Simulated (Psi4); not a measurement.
# C3HN (SMILES C#CC#N): PBE/def2-SVPD

What is the vertical electron affinity of C3HN at PBE/def2-SVPD? 

The calculation is run with Psi4 1.11.

1 further run of the same task is left out (it didn't finish).

**Experimental background.**

NIST CCCBDB quotes, for the gas: dipole moment 3.72 D.

The runs below are set against these values where they give the same quantity.

## Step 1: The structure to begin with

C3HN: 5 atoms, total charge 0, spin state singlet. SMILES: `C#CC#N`. The shape is that of a PBE0-D4/def2-TZVP optimisation.

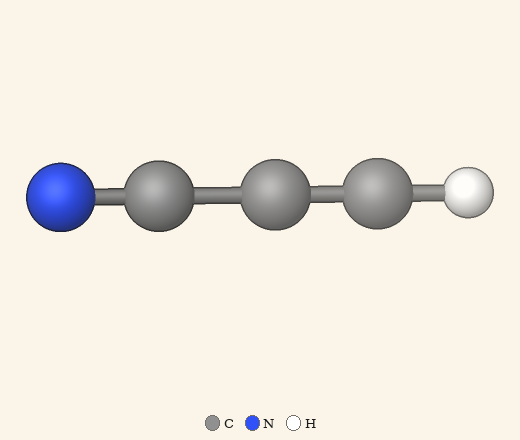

The structure, seen from a chosen angle (carbon grey, nitrogen blue, hydrogen white).

## Step 2: Energy and gradient at PBE/def2-SVPD

Contents of input.json:

```json
{
 "schema_name": "qcschema_input",
 "schema_version": 1,
 "molecule": {
  "schema_name": "qcschema_molecule",
  "schema_version": 2,
  "symbols": ["C", "C", "C", "N", "H"],
  "geometry": [-0.26040426, 2.36782683, 0.28119125, -0.00056692, 0.13020213, 0.00396842, 0.29763186, -2.41998328, -0.31180481, 0.55009927, -4.57011366, -0.5775003, -0.49246263, 4.35298413, 0.52591078],
  "molecular_charge": 0,
  "molecular_multiplicity": 1,
  "fix_symmetry": "c1"
 },
 "driver": "gradient",
 "model": {
  "method": "pbe",
  "basis": "def2-SVPD"
 },
 "keywords": {
  "reference": "rks",
  "puream": true,
  "e_convergence": 1e-09,
  "d_convergence": 1e-08,
  "scf_type": "pk",
  "dft_radial_points": 99,
  "dft_spherical_points": 590
 }
}
```

On the command line:

```
psi4 --qcschema input.json -n 1 --memory 1600MB
```

stdout:

```text
[...]
  Running in c1 symmetry.
[...]
  Nuclear repulsion =   77.250015157316142
[...]
  Multiplicity = 1
[...]
  Nalpha       = 13
  Nbeta        = 13
[...]
    Number of basis functions: 88
[...]
   @RKS iter   1:  -169.00243377297514   -3.08937e-01   7.42070e-03 ADIIS/DIIS
[...]
   @RKS iter  11:  -169.24678992577427   -6.53699e-12   5.30775e-09 DIIS
[...]
    Orbital Energies [Eh]
    ---------------------
    Doubly Occupied:
       1A    -14.023058     2A     -9.968695     3A     -9.963062
       4A     -9.958813     5A     -0.848440     6A     -0.737893
       7A     -0.623183     8A     -0.508784     9A     -0.371861
      10A     -0.371861    11A     -0.335178    12A     -0.289310
      13A     -0.289310
[...]
  @RKS Final Energy:  -169.24678992577427
   => Energetics <=
    Nuclear Repulsion Energy =             77.2500151573161418
    One-Electron Energy =                -379.8319037292864664
    Two-Electron Energy =                 156.4956781774040735
    DFT Exchange-Correlation Energy =     -23.1605795312079756
    Empirical Dispersion Energy =           0.0000000000000000
    VV10 Nonlocal Energy =                  0.0000000000000000
    Total Energy =                       -169.2467899257742658
[...]
 Multipole Moments:
 ------------------------------------------------------------------------------------
     Multipole            Electronic (a.u.)      Nuclear  (a.u.)        Total (a.u.)
 ------------------------------------------------------------------------------------
 L = 1.  Multiply by 2.5417464519 to convert [e a0] to [Debye]
 Dipole X            :          0.1478733           -0.3192847           -0.1714115
 Dipole Y            :         -1.2708248            2.7353105            1.4644857
 Dipole Z            :         -0.1571724            0.3381480            0.1809756
 Magnitude           :                                                    1.4855479
[...]
  -Total Gradient:
     Atom            X                  Y                   Z
    ------   -----------------  -----------------  -----------------
       1        0.004300403331    -0.036605222849    -0.004510743358
       2       -0.004793297010     0.040903996136     0.005066063983
       3        0.005116984976    -0.043674744487    -0.005418287697
       4       -0.005954622346     0.050895387960     0.006300783787
       5        0.001330498415    -0.011519294271    -0.001437807617
[...]
```

The result, in JSON:

```text
{
 "driver": "gradient",
 "model": {
  "method": "pbe",
  "basis": "def2-SVPD"
 },
 "success": true,
 "return_result": [0.004300403331459743, -0.036605222848597185, -0.0045107433575691455, -0.004793297010413075, 0.040903996136349485, 0.005066063982788797, 0.005116984976380738, -0.04367474448727793, -0.005418287696595858, -0.005954622345650792, 0.050895387959825844, 0.006300783787146033, 0.0013304984149061366, -0.011519294271405633, -0.0014378076173143378],
 "properties": {
  "calcinfo_nbasis": 88,
  "calcinfo_nmo": 88,
  "calcinfo_nalpha": 13,
  "calcinfo_nbeta": 13,
  "calcinfo_natom": 5,
  "nuclear_repulsion_energy": 77.25001515731614,
  "return_energy": -169.24678992577427,
  "return_gradient": [0.004300403331459743, -0.036605222848597185, -0.0045107433575691455, -0.004793297010413075, 0.040903996136349485, 0.005066063982788797, 0.005116984976380738, -0.04367474448727793, -0.005418287696595858, -0.005954622345650792, 0.050895387959825844, 0.006300783787146033, 0.0013304984149061366, -0.011519294271405633, -0.0014378076173143378],
  "scf_one_electron_energy": -379.83190372928647,
  "scf_two_electron_energy": 156.49567817740407,
  "scf_xc_energy": -23.160579531207976,
  "scf_dipole_moment": [-0.17141145236830602, 1.4644857049896842, 0.18097559029656085],
  "scf_total_energy": -169.24678992577427,
  "scf_total_gradient": [0.004300403331459743, -0.036605222848597185, -0.0045107433575691455, -0.004793297010413075, 0.040903996136349485, 0.005066063982788797, 0.005116984976380738, -0.04367474448727793, -0.005418287696595858, -0.005954622345650792, 0.050895387959825844, 0.006300783787146033, 0.0013304984149061366, -0.011519294271405633, -0.0014378076173143378],
  "scf_iterations": 11
 }
}
```

Wall time 11 s (1 thread of Intel Xeon 6975P-C (Granite Rapids), shared host); peak memory 0.97 GiB.

## Step 3: The doublet anion at the same level

Contents of input.dat:

```
memory 1600 mb

molecule {
  -1 2
  C     -0.137800     1.253000     0.148800
  C     -0.000300     0.068900     0.002100
  C      0.157500    -1.280600    -0.165000
  N      0.291100    -2.418400    -0.305600
  H     -0.260600     2.303500     0.278300
  symmetry c1
  no_reorient
  no_com
}

set basis def2-SVPD
set reference uks
set puream true
set e_convergence 1e-09
set d_convergence 1e-08
set scf_type pk
set dft_radial_points 99
set dft_spherical_points 590
set maxiter 100

e_tot, wfn = gradient("pbe", return_wfn=True)
oeprop(wfn, "MULLIKEN_CHARGES", "DIPOLE", "QUADRUPOLE")
```

On the command line:

```
psi4 -i input.dat -o output.dat -n 1
```

output.dat (excerpt; [...] marks lines left out):

```text
[...]
  Running in c1 symmetry.
[...]
  Nuclear repulsion =   77.250015080974151
[...]
  Multiplicity = 2
[...]
  Nalpha       = 14
  Nbeta        = 13
[...]
    Number of basis functions: 88
[...]
   @UKS iter   1:  -168.77432352107897   -8.08269e-02   9.65325e-03 ADIIS/DIIS
[...]
   @UKS iter  15:  -169.22432168260320   -1.42109e-12   5.66391e-09 DIIS
[...]
   @S^2 Observed:                7.519346181E-01
[...]
  @UKS Final Energy:  -169.22432168260320
   => Energetics <=
    Nuclear Repulsion Energy =             77.2500150809741513
    One-Electron Energy =                -386.4217119809376300
    Two-Electron Energy =                 163.4043214781031566
    DFT Exchange-Correlation Energy =     -23.4569462607428889
    Empirical Dispersion Energy =           0.0000000000000000
    VV10 Nonlocal Energy =                  0.0000000000000000
    Total Energy =                       -169.2243216826032040
[...]
  -Total Gradient:
     Atom            X                  Y                   Z
    ------   -----------------  -----------------  -----------------
       1        0.014550199057    -0.125578269947    -0.015658549295
       2       -0.016785782744     0.144383671553     0.017944079475
       3        0.016262503840    -0.138631885992    -0.017145096230
       4       -0.014936334998     0.127362322723     0.015741312913
       5        0.000909369857    -0.007535613083    -0.000881727250
[...]
 Multipole Moments:
 ------------------------------------------------------------------------------------
     Multipole            Electronic (a.u.)      Nuclear  (a.u.)        Total (a.u.)
 ------------------------------------------------------------------------------------
 L = 1.  Multiply by 2.5417464519 to convert [e a0] to [Debye]
 Dipole X            :         -3.8112345            3.5781964           -0.2330381
 Dipole Y            :         29.0254601          -27.1695374            1.8559228
 Dipole Z            :          3.9176248           -3.6764622            0.2411626
 Magnitude           :                                                    1.8859787
 L = 2.  Multiply by 1.3450342976 to convert [e a0^2] to [Debye ang]
 Quadrupole XX       :        -23.0164686            3.2991565          -19.7173121
 Quadrupole XY       :         29.6071817          -27.7633764            1.8438054
[...]
  Mulliken Charges: (a.u.)
   Center  Symbol    Alpha    Beta     Spin     Total
[...]
```

Run time: 20 s. Hardware: 1 thread of Intel Xeon 6975P-C (Granite Rapids), shared host; peak memory 0.97 GiB.

## Step 4: Outcome

Level: PBE/def2-SVPD.

| quantity | value |
| --- | --- |
| singlet C3HN: total energy | -169.24679 Eh |
| singlet C3HN: dipole moment | 3.78 D |
| singlet C3HN: HOMO energy | -7.87 eV |
| singlet C3HN: LUMO energy | -2.60 eV |
| singlet C3HN: HOMO–LUMO gap | 5.27 eV |
| singlet C3HN: largest force on an atom | 2.655 eV/Å |
| doublet anion: total energy | -169.22432 Eh |
| doublet anion: HOMO energy (highest over α and β) | 3.74 eV |
| doublet anion: LUMO energy (lowest over α and β) | 3.89 eV |
| doublet anion: ⟨S²⟩ | 0.752 |
| doublet anion: largest force on an atom | 7.531 eV/Å |
| vertical electron affinity (to the doublet anion) | -0.611 eV |

What this shows: The anion lies 0.61 eV (14.1 kcal/mol) above the neutral: the electron isn't bound at this level, and such a value depends on the basis. The largest force (singlet C3HN) is 2.65 eV/Å: the shape isn't a stationary point for this species at this level. At PBE/def2-SVPD: Experiment gives 3.72 D for the dipole moment (NIST CCCBDB), so the computed value is 0.06 D (1.5 %) too high. Mulliken charges (doublet anion) run from -2.13 on C1 to +2.08 on C2; in a basis this large or diffuse they mean little. The HOMO (doublet anion) lies at positive energy, 3.74 eV, as semi-local functionals often give for anions; only total energies tell whether the electron is bound.
